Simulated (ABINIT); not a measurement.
**Zr: optical-spectrum calculation (part 1 of 2)**

System: Zr (P6₃/mmc, 2 atoms in the cell).
Method: Kohn-Sham DFT of a periodic cell, PBE, SPMS NC PBE v1.0, no spin polarisation (ABINIT 10.8.3).

The structure derives from an entry of the Crystallography Open Database.

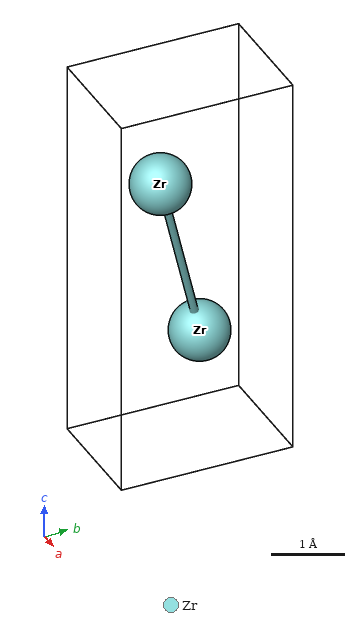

Figure 1. The input geometry (ball-and-stick view of the cell of the calculation, seen slightly off an axis). An atom can appear more than once, as a periodic image. Near neighbours in the periodic cell (some may lie outside the picture): Zr has 12 Zr at 3.18 to 3.23 Å.

Key numbers

```tsv
quantity	value
outcome	converged
space group (tolerance 0.01 Å)	P6₃/mmc (194)
electrons treated	24
free energy	−2774.5435 eV
pressure	−0.06 GPa
largest force (length of the vector)	under 0.001 eV/Å
hardware	1 thread of Intel Xeon (Granite Rapids), 32 GiB of memory available, shared host
```

Notes

Points of doubt noted for this run: cutoff too low for stress; no intraband term.

Input
```
# Datasets
ndtset 3

# Pseudopotentials
pp_dirpath "./"
pseudos "40_Zr_12_2.0_2.5_pbe_n_v1.0.psp8"

# Structure
acell 6.1075948348 6.1075948347 9.7264203634
rprim
     1.0000000000     0.0000000000     0.0000000000
    -0.5000000000     0.8660254038     0.0000000000
     0.0000000000     0.0000000000     1.0000000000
ntypat 1
znucl 40
natom 2
typat 1 1
xred
            2/3            1/3            3/4
            1/3            2/3            1/4

# Plane-wave basis
ecut 14.0

# k points
ngkpt 16 16 8
nshiftk 1
shiftk 0.0 0.0 0.5
istwfk *1

# Exchange and correlation
ixc 11

# Bands and occupations
occopt 3
tsmear 0.00499791

# SCF cycle
nstep 80

# Output
iomode 3
prteig 0
prtebands 0

# Dataset 1: ground state
nband1 16
tolvrs1 1.0e-12
prtden1 1
prtwf1 0
kptopt1 1

# Dataset 2: empty bands at fixed density
iscf2 -3
getden2 1
nband2 22
nbdbuf2 4
tolwfr2 1.0e-12
nstep2 120
prtden2 0
kptopt2 1

# Dataset 3: wave functions and velocity matrix elements in the full zone
optdriver3 8
wfk_task3 "wfk_optics_fullbz"
getwfk3 2
nband3 18
kptopt3 1
prtevk3 1
inclvkb3 2
```

File optic.abi
```
&FILES
 ddkfile_1 = 'runo_DS3_1_EVK.nc',
 ddkfile_2 = 'runo_DS3_2_EVK.nc',
 ddkfile_3 = 'runo_DS3_3_EVK.nc',
 wfkfile = 'runo_DS3_WFK.nc'
/
&PARAMETERS
 broadening = 0.007350,
 domega = 0.002,
 maxomega = 0.8,
 scissor = 0.000000,
 tolerance = 0.002
/
&COMPUTATIONS
 num_lin_comp = 2,
 lin_comp = 11,33,
 num_nonlin_comp = 0
/
```

Run as:
```bash
abinit run.abi > log 2>&1
optic optic.abi > optic.log 2>&1
```

Output
```
.Version 10.8.3 of ABINIT
 DATASET    1 : space group P6_3/m m c (#194); Bravais hP (primitive hexag.)
================================================================================
 Values of the parameters that define the memory need for DATASET  1.
     intxc =       0    ionmov =       0      iscf =       7    lmnmax =       6
     lnmax =       6     mgfft =      36  mpssoang =       3    mqgrid =    3001
     natom =       2  nloc_mem =       1    nspden =       1   nspinor =       1
    nsppol =       1      nsym =      24    n1xccc =    2501    ntypat =       1
    occopt =       3   xclevel =       2
       mpw =         802          nfft =       20736          nkpt =         120
================================================================================
================================================================================

 DATASET    2 : space group P6_3/m m c (#194); Bravais hP (primitive hexag.)
================================================================================
 Values of the parameters that define the memory need for DATASET  2.
     intxc =       0    ionmov =       0      iscf =      -3    lmnmax =       6
     lnmax =       6     mgfft =      36  mpssoang =       3    mqgrid =    3001
     natom =       2  nloc_mem =       1    nspden =       1   nspinor =       1
    nsppol =       1      nsym =      24    n1xccc =    2501    ntypat =       1
    occopt =       3   xclevel =       2
       mpw =         802          nfft =       20736          nkpt =         120
================================================================================
================================================================================

 DATASET    3 : space group P6_3/m m c (#194); Bravais hP (primitive hexag.)
================================================================================
 Values of the parameters that define the memory need for DATASET  3.
     intxc =       0    ionmov =       0      iscf =       7    lmnmax =       6
     lnmax =       6     mgfft =      36  mpssoang =       3    mqgrid =    3001
     natom =       2  nloc_mem =       1    nspden =       1   nspinor =       1
    nsppol =       1      nsym =      24    n1xccc =    2501    ntypat =       1
    occopt =       3   xclevel =       2
       mpw =         802          nfft =       20736          nkpt =         120
================================================================================
================================================================================

--------------------------------------------------------------------------------
------------- Echo of variables that govern the present computation ------------
--------------------------------------------------------------------------------
 -outvars: echo values of preprocessed input variables --------
            acell      6.1075948348E+00  6.1075948347E+00  9.7264203634E+00 Bohr
              amu      9.12240000E+01
             ecut      1.40000000E+01 Hartree
           getden1          0
           getden2          1
           getden3          0
           getwfk1          0
           getwfk2          0
           getwfk3          2
             iscf1          7
             iscf2         -3
             iscf3          7
              ixc          11
           jdtset        1    2    3
                       outvar_i_n : Printing only first  50 k-points.
         kptrlatt       16    0    0      0   16    0      0    0    8
          kptrlen      7.78113629E+01
            natom           2
            nband1         16
            nband2         22
            nband3         18
           nbdbuf1          0
           nbdbuf2          4
           nbdbuf3          0
           ndtset           3
            ngfft          24      24      36
             nkpt         120
            nstep1         80
            nstep2        120
            nstep3         80
             nsym          24
           ntypat           1
                       prtocc : prtvol=0, do not print more k-points.
                       prtocc : prtvol=0, do not print more k-points.
                       prtocc : prtvol=0, do not print more k-points.
           occopt           3
        optdriver1          0
        optdriver2          0
        optdriver3          8
           prtden1          1
           prtden2          0
           prtden3          1
        prtebands           0
           prteig           0
           prtevk1          0
           prtevk2          0
           prtevk3          1
            prtwf1          0
            prtwf2          1
            prtwf3          1
            rprim      1.0000000000E+00  0.0000000000E+00  0.0000000000E+00
                      -5.0000000000E-01  8.6602540380E-01  0.0000000000E+00
                       0.0000000000E+00  0.0000000000E+00  1.0000000000E+00
           shiftk      0.00000000E+00  0.00000000E+00  5.00000000E-01
          spgroup         194
           tolvrs1     1.00000000E-12
           tolvrs2     0.00000000E+00
           tolvrs3     0.00000000E+00
           tolwfr1     0.00000000E+00
           tolwfr2     1.00000000E-12
           tolwfr3     0.00000000E+00
           tsmear      4.99791000E-03 Hartree
            typat      1  1
         wfk_task1          0
         wfk_task2          0
         wfk_task3          7
                       outvars : Printing only first  50 k-points.
           xangst      1.6159999989E+00  9.3299803438E-01  3.8602499974E+00
                       1.7639237597E-11  1.8659960688E+00  1.2867499991E+00
            xcart      3.0537974174E+00  1.7631107610E+00  7.2948152725E+00
                       3.3333328128E-11  3.5262215220E+00  2.4316050908E+00
             xred      6.6666666667E-01  3.3333333333E-01  7.5000000000E-01
                       3.3333333333E-01  6.6666666667E-01  2.5000000000E-01
            znucl       40.00000

================================================================================

 chkinp: Checking input parameters for consistency, jdtset=   1.

 chkinp: Checking input parameters for consistency, jdtset=   2.

 chkinp: Checking input parameters for consistency, jdtset=   3.

================================================================================
== DATASET  1 ==================================================================

--- !DatasetInfo
iteration_state: {dtset: 1, }
dimensions: {natom: 2, nkpt: 120, mband: 16, nsppol: 1, nspinor: 1, nspden: 1, mpw: 802, }
cutoff_energies: {ecut:  14.0, pawecutdg:  -1.0, }
electrons: {nelect:   2.40000000E+01, charge:   0.00000000E+00, occopt:   3.00000000E+00, tsmear:   4.99791000E-03, }
meta: {optdriver: 0, ionmov: 0, optcell: 0, iscf: 7, paral_kgb: 0, }
...

 Exchange-correlation functional for the present dataset will be:
  GGA: Perdew-Burke-Ernzerhof functional - ixc=11
  J.P.Perdew, K.Burke, M.Ernzerhof, PRL 77, 3865 (1996)

 Real(R)+Recip(G) space primitive vectors, cartesian coordinates (Bohr,Bohr^-1):
 R(1)=  6.1075948  0.0000000  0.0000000  G(1)=  0.1637306  0.0945299  0.0000000
 R(2)= -3.0537974  5.2893323  0.0000000  G(2)=  0.0000000  0.1890598  0.0000000
 R(3)=  0.0000000  0.0000000  9.7264204  G(3)=  0.0000000  0.0000000  0.1028127
 Unit cell volume ucvol=  3.1421297E+02 bohr^3
 Angles (23,13,12)=  9.00000000E+01  9.00000000E+01  1.20000000E+02 degrees

 getcut: wavevector=  0.0000  0.0000  0.0000  ngfft=  24  24  36
         ecut(hartree)=     14.000   => boxcut(ratio)=   2.19746

--- Pseudopotential description ------------------------------------------------
- pspini: atom type   1  psp file is ./40_Zr_12_2.0_2.5_pbe_n_v1.0.psp8
  40.00000  12.00000    220723                znucl, zion, pspdat
    8   11    2    4       600   0.00000      pspcod,pspxc,lmax,lloc,mmax,r2well
    5.99000000000000    5.00000000000000    0.00000000000000   rchrg,fchrg,qchrg
     nproj     2     2     2
     extension_switch     1

   1.61029280E+03                                ecore*ucvol(ha*bohr**3)
--------------------------------------------------------------------------------

================================================================================

--- !BeginCycle
iteration_state: {dtset: 1, }
solver: {iscf: 7, nstep: 80, nline: 4, wfoptalg: 0, }
tolerances: {tolvrs: 1.00E-12, }
...

     iter   Etot(hartree)      deltaE(h)  residm     vres2
 ETOT  1  -101.92000731429    -1.019E+02 7.207E-02 7.919E+00
 ETOT  2  -101.96229271797    -4.229E-02 7.643E-03 4.266E-01
 ETOT  3  -101.96259082345    -2.981E-04 2.772E-03 1.255E-03
 ETOT  4  -101.96259184064    -1.017E-06 1.483E-03 7.211E-06
 ETOT  5  -101.96259186491    -2.427E-08 8.879E-04 2.535E-07
 ETOT  6  -101.96259186720    -2.287E-09 5.106E-04 1.278E-08
 ETOT  7  -101.96259186759    -3.906E-10 5.695E-04 4.740E-11
 ETOT  8  -101.96259186771    -1.154E-10 3.253E-04 3.809E-13

 At SCF step    8       vres2   =  3.81E-13 < tolvrs=  1.00E-12 =>converged.

 Cartesian components of stress tensor (hartree/bohr^3)
  sigma(1 1)=  1.18814639E-05  sigma(3 2)=  0.00000000E+00
  sigma(2 2)=  1.18814638E-05  sigma(3 1)=  0.00000000E+00
  sigma(3 3)= -1.72188593E-05  sigma(2 1)= -1.54288718E-13
```
